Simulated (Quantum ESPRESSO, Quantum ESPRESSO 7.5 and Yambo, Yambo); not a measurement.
# How the form of the self-energy moves the gap of BeTe (F-43m)

How much does the gap of BeTe (F-43m) depend on the approximation to the self-energy?

Calculated with Quantum ESPRESSO 7.5 and Yambo 5.3.0; PBE and many-body steps on it, plane waves.

The database entry behind the starting cell differs from later determinations by our own check (an axis about 1.5 % short against later determinations), so it need not match the best structure at ambient conditions.

**1. The starting structure**

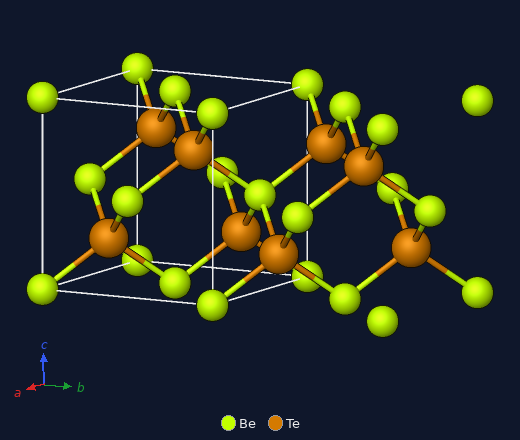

The cell as given, from a free direction (beryllium green, tellurium orange). 1×2×1 cells are drawn. This picture shows the conventional cell, with its axes. Bonds to atoms that aren't drawn are left out. Some periodic images of atoms are drawn too.

The cell and positions come from the Crystallography Open Database and are kept as given unless a step says otherwise. Spin-orbit coupling is left out unless a step names it.

**2. Empty states on the mesh, 4×4×4 mesh, 283 bands**

This step: Quantum ESPRESSO 7.5; DFT, PBE, plane waves, norm-conserving pseudopotentials.

The sums over transitions need many empty states on a uniform mesh; this step solves for them.

Contents of pw.in:

```
&control
  calculation = 'nscf'
  prefix = 'x'
  outdir = 'o'
  pseudo_dir = 'pseudo'
/
&system
  ibrav = 0
  nat = 2
  ntyp = 2
  ecutwfc = 76.0
  nbnd = 283
  force_symmorphic = .true.
/
&electrons
  conv_thr = 1e-9
  electron_maxstep = 80
  diago_full_acc = .true.
  diago_thr_init = 5e-6
/
ATOMIC_SPECIES
  Be 9.012 Be.upf
  Te 127.6 Te.upf
CELL_PARAMETERS angstrom
  0.0000000000 2.7700000000 2.7700000000
  2.7700000000 0.0000000000 2.7700000000
  2.7700000000 2.7700000000 -0.0000000000
ATOMIC_POSITIONS crystal
  Be 0.0000000000 0.0000000000 0.0000000000
  Te 0.2500000000 0.2500000000 0.2500000000
K_POINTS automatic
  4 4 4 0 0 0
```

Run with:

```bash
OMP_NUM_THREADS=1 mpirun -n 4 pw.x -nk 4 -in pw.in > pw.out
```

What it wrote:

```text
Program PWSCF v.7.5 starts

     This program is part of the open-source Quantum ESPRESSO suite
     for quantum simulation of materials; please cite
         "P. Giannozzi et al., J. Phys.:Condens. Matter 21 395502 (2009);
         "P. Giannozzi et al., J. Phys.:Condens. Matter 29 465901 (2017);
         "P. Giannozzi et al., J. Chem. Phys. 152 154105 (2020);
     in publications or presentations arising from this work. More details at

     Atomic positions and unit cell read from directory:
     o/x.save/

     Message from routine setup:
[...]
k =-0.3536-0.3536 0.3536 (  3214 PWs)   bands (ev):

[...]
73.3422  74.1205  74.1205  77.0629  77.6512  77.6512  78.6341  79.8585
     [... 24 further rows ...]
   191.2705 191.2705 192.7222 193.6850 195.8085 195.8085 198.5706 198.6895
   198.6895 199.4281 199.4281

          k = 0.3536 0.0000 0.0000 (  3207 PWs)   bands (ev):

     [... further k-points ...]

     highest occupied, lowest unoccupied level (ev):     8.4374   10.3016

     XML data file, pseudopotentials, collected wavefunctions

=------------------------------------------------------------------------------=
   JOB DONE.
=------------------------------------------------------------------------------=
```

It took 19 s on 4 MPI ranks of Arm Neoverse V2, shared host; peak memory 0.53 GiB.

Numbers from this step:

```yaml
gap: 1.864 eV
k_of_the_valence_top: 0, 0, 0
k_of_the_conduction_bottom: 0, -0.5, -0.5
least_direct_gap: 3.606 eV
k_points_computed: 8
lowest_point_of_the_top_converged_band_above_the_valence_top: 185.0245 eV
```

On this mesh the gap is 1.864 eV.

The density comes from a self-consistent run that is not shown.

**3. Conversion and set-up**

This step: Yambo 5.3.0; conversion and set-up on PBE, plane waves, norm-conserving pseudopotentials.

The states are converted to the many-body program's format and the q mesh is built.

Run with:

```bash
(cd o/x.save; p2y > p2y.log; mv SAVE ../..); yambo > setup.log
```

What it wrote:

```text
 Yambo, version 5.3.0

 [02] CORE Variables Setup
 =========================

  [02.01] Unit cells
  ==================

  Cell kind             :  FCC
  Atoms in the cell     :  Be  Te
  number of Be atoms    :  1
  number of Te atoms    :  1

  List of atomic masses
  Mass of Be    :  9.012000
  Mass of Te    :  127.6000

  List of atomic coordinates    : [cc]
  Be1       :  0.000000  0.000000  0.000000  order 1
  Te1       :  2.617271  2.617271  2.617271  order 2

  Alat factors          :  5.234541  5.234541  5.234541 [a.u.]
  Direct lattice volume :  286.8573 [a.u.]
[...]
==========================================

 IBZ Q-points                                      :   8
 BZ  Q-points                                      :   64

 K/Q-points units:
 rlu = crystal or reduced units; cc = cartesian coordinates; iku = interal k-units

 Q [1]          [rlu]:  0.000000  0.000000  0.000000
 Q [2]          [rlu]: -0.61447E-17 -0.61447E-17  0.25000
 Q [3]          [rlu]:  0.12289E-16  0.12289E-16 -0.50000
[...]
Q [7]          [rlu]: -0.44291E-16 -0.50000     -0.50000
 Q [8]          [rlu]:  0.250000 -0.500000 -0.250000

  [03.01] X indexes
  =================

   [03.01.01] Sigma indexes
   ========================

 [06] Game Over & Game summary
```

**4. G0W0, Godby-Needs plasmon pole**

G0W0 replaces the xc potential by the self-energy, built once from these orbitals. Only a window of levels is corrected, while the sums run over the empty bands that the input names.

This step: G0W0 on PBE, plane waves, norm-conserving pseudopotentials.

Contents of gw2.in:

```
HF_and_locXC
gw0
dyson
ppa
em1d
rim_cut
RandQpts= 1000000
RandGvec= 1 RL
EXXRLvcs= 76 Ry
VXCRLvcs= 304 Ry
Chimod= "HARTREE"
% BndsRnXp
 1 | 121 |
%
NGsBlkXp= 10.5 Ry
% LongDrXp
 1 | 1 | 1 |
%
% GbndRnge
 1 | 121 |
%
DysSolver= "n"
ExtendOut
PPAPntXp= 27.21138 eV
% QPkrange
 1 | 1 | 9 | 12 |
 7 | 7 | 9 | 12 |
%
```

Run with:

```bash
OMP_NUM_THREADS=1 mpirun -n 4 yambo -F gw2.in -J gw2 -C gw2 > gw2.log
```

What it wrote:

```text
 Yambo, version 5.3.0

 [02] CORE Variables Setup
 =========================

  [... cell, symmetries and grids as in the set-up ...]

  [02.05] Energies & Occupations
  ==============================

  [X] === General ===
  [X] Electronic Temperature                        :  0.000000  0.000000 [eV K]
  [X] Bosonic    Temperature                        :  0.000000  0.000000 [eV K]
  [X] Finite Temperature mode                       : no
  [X] El. density                                   :  0.47050E+24 [cm-3]
  [X] Fermi Level                                   :  8.437427 [eV]

  [X] === Gaps and Widths ===
  [X] Conduction Band Min                           :  1.864207 [eV]
  [X] Valence Band Max                              :  0.000000 [eV]
  [X] Filled Bands                                  :  10
  [X] Empty Bands                                   :   11  283
  [X] Direct Gap                                    :  3.605898 [eV]
  [X] Direct Gap localized at k                     :  1
  [X] Indirect Gap                                  :  1.864207 [eV]
  [X] Indirect Gap between kpts                     :   1   7
  [X] Last valence band width                       :  3.441678 [eV]
  [X] 1st conduction band width                     :  3.469896 [eV]

 [03] Transferred momenta grid and indexing
 ==========================================

 IBZ Q-points                                      :   8
 BZ  Q-points                                      :   64

 K/Q-points units:
 rlu = crystal or reduced units; cc = cartesian coordinates; iku = interal k-units

 Q [1]          [rlu]:  0.000000  0.000000  0.000000
 Q [2]          [rlu]: -0.61447E-17 -0.61447E-17  0.25000
 Q [3]          [rlu]:  0.12289E-16  0.12289E-16 -0.50000
 Q [4]          [rlu]:  0.22146E-16  0.25000      0.25000
 Q [5]          [rlu]: -0.24636E-16  0.25000      0.50000
 Q [6]          [rlu]:  0.12289E-16  0.25000     -0.25000
 Q [7]          [rlu]: -0.44291E-16 -0.50000     -0.50000
 Q [8]          [rlu]:  0.250000 -0.500000 -0.250000

 [04] Coloumb potential Random Integration (RIM)
 ===============================================

  [04.01] RIM initialization
  ==========================

  * Diagonal components only detected *

  8 x (sBL volume)        :  0.108090 [a.u.]
  sBZ random points       :  1000000
  Points outside the sBZ  :   7987327
  RL volume               :  0.864716 [a.u.]
  Integrated volume       :  0.866088 [a.u.]

  [04.02] RIM integrals
  =====================

  Gamma point sphere radius             :  0.086406 [a.u.]
  Points outside the sphere             :   799513
  [Int_sBZ(q=0) 1/q^2]*(Vol_sBZ)^(-1/3) =:  7.764325
                                 should be <:  7.795600

  Summary of Coulomb integrals for non-metallic bands |Q|[au] RIM/Bare

  Q [1] 0.100000E-4 0.995988 * Q [2] 0.259879 1.065884
  Q [4] 0.300083 1.064810 * Q [6] 0.424381 1.027704
  Q [5] 0.497631 1.020409 * Q [3] 0.519759 1.018308
  Q [7] 0.600166 1.014905 * Q [8] 0.671006 1.011860

 [WARNING] [Xp] User bands 1-121 break level degeneracy

 [05] Dipoles
 ============

  [05.01] Setup: observables and procedures
  =========================================

 [06] Dynamic Dielectric Matrix (PPA)
 ====================================

 [WR./gw2//ndb.pp]---------------------------------------------------------------
  Brillouin Zone Q/K grids (IBZ/BZ)                :    8   64    8   64
  RL vectors                                       :   3943 [WF]
  Coulomb cutoff potential                         : none
  Electronic Temperature                           :  0.000000 [K]
  Bosonic    Temperature                           :  0.000000 [K]
  PPA    diel. fun.  energies                      : Perdew, Burke & Ernzerhof(X)+Perdew, Burke & Ernzerhof(C)
  wavefunctions                                    : Perdew, Burke & Ernzerhof(X)+Perdew, Burke & Ernzerhof(C)
  Global Gauge                                     : length
  X matrix size                                    :  181
  X band range                                     :    1  121
  X e/h energy range                               : -1.000000 -1.000000 [eV]
  X Time ordering                                  : R
  X Hxc Kernel                                     : HARTREE
  X Drude frequency                                :  0.000000  0.000000
  X poles                                          :  100.0000 [o/o]
  RL vectors in the sum                            :   3943
  [r,Vnl] included                                 : yes
  Field direction                                  :  0.577350E-5  0.577350E-5  0.577350E-5
  BZ energy Double Grid                            : no
  BZ energy DbGd points                            : 0
  BZ Q point size factor                           : -1.000000
  X Optical Averaged directions                    : none

 [07] Local Exchange-Correlation + Non-Local Fock
 ================================================

 [VXC] Plane waves :  25749
 [EXS] Plane waves :   3215

 QP @ state[ 1 ] K range:  1  1
 QP @ state[ 1 ] b range:   9  12
 QP @ state[ 2 ] K range:   7   7
 QP @ state[ 2 ] b range:   9  12

 [xc] Functional : Perdew, Burke & Ernzerhof(X)+Perdew, Burke & Ernzerhof(C)
 [xc] LIBXC used to calculate xc functional
  PP Number of Atomic Species                      :  2
  NLCC RL compoments                               :  25749
  PP Number of Atomic Species                      :  2
  NLCC RL compoments                               :  25749

 [xc] E_xc :  -12.33430 [Ha]
      E_xc :  -24.66860 [Ry]

  Local XC kind (lXC) : Perdew, Burke & Ernzerhof(X)+Perdew, Burke & Ernzerhof(C)
  Non-Local XC kind (nlXC) : Hartree-Fock

  Corrections @ K [1] :  [eV]
 <9|nlXC|9> = -15.32537 -0.65840E-17 <9|lXC|9> = -12.66958 -0.75527E-15
 <10|nlXC|10> = -15.32525  0.26063E-17 <10|lXC|10> = -12.66958  0.18881E-15
 <11|nlXC|11> = -5.826542 -0.23834E-18 <11|lXC|11> = -10.43606  0.37369E-19
 <12|nlXC|12> = -5.826787  0.31771E-17 <12|lXC|12> = -10.43606  0.18882E-15

  Corrections @ K [7] :  [eV]
 <9|nlXC|9> = -14.87692  0.81457E-17 <9|lXC|9> = -11.44079 -0.14023E-19
 <10|nlXC|10> = -14.87696 -0.11399E-16 <10|lXC|10> = -11.44079 -0.94408E-16
 <11|nlXC|11> = -5.042728 -0.53954E-17 <11|lXC|11> = -8.978121 -0.36514E-16
 <12|nlXC|12> = -5.563483 -0.15817E-17 <12|lXC|12> = -9.758901  0.59003E-16

 [08] Dyson equation: Newton solver
 ==================================

  [08.01] G0W0 (W PPA)
  ====================

  [  GW  ] Bands range     :    1  121
  [GW/PPA] G damping       :  0.100000 [eV]

  QP @ state[ 1 ] K range:  1  1
  QP @ state[ 1 ] b range:   9  12
  QP @ state[ 2 ] K range:   7   7
  QP @ state[ 2 ] b range:   9  12

   Sc/G bands                                       :    1  121
   Sc/G damping                                     :  0.100000 ev
   Sc bands terminator                              : no
   Sx RL components                                 :   3215

   QP @ state[ 1 ] K range                          :  1  1
   QP @ state[ 1 ] b range                          :   9  12
   QP @ state[ 2 ] K range                          :   7   7
   QP @ state[ 2 ] b range                          :   9  12
   GF energies kind                                 : Perdew, Burke & Ernzerhof(X)+Perdew, Burke & Ernzerhof(C)
   GF WF`s kind                                     : Perdew, Burke & Ernzerhof(X)+Perdew, Burke & Ernzerhof(C)
   Xs energies kind                                 : Perdew, Burke & Ernzerhof(X)+Perdew, Burke & Ernzerhof(C)
   Xs WF`s kind                                     : Perdew, Burke & Ernzerhof(X)+Perdew, Burke & Ernzerhof(C)

 [11] Game Over & Game summary
```

Numbers from this step:

| Property | Result |
| --- | --- |
| G0W0 gap on the points computed | 3.235 eV |
| starting gap on the mesh | 1.864 eV |
| k of the valence top | 0, 0, 0 |
| k of the conduction bottom | 0, -0.5, -0.5 |
| least direct G0W0 gap on the computed points | 5.248 eV |
| Z at the valence top | 0.8091 |
| Z at the conduction bottom | 0.8203 |

The gap on the mesh goes from 1.86 eV to 3.23 eV, a correction of +1.37 eV.

[end of part 1 of 2]

[Paths, hosts, dates, memory and timing lines, banners, echoed tables and standing remarks are left out of the program output.]

[Logs are printed without paths, hosts, clocks, repeated set-up lines and the standing remarks that a program may print on its own settings, such as how far it seeks lower states.]

[Runs of the session that timed out or met a known fault of the program may be left out.]

[Hosts, paths, dates, database ids (printed as entryN), source tags and the programs' standing remarks are cut or masked in the printed files.]
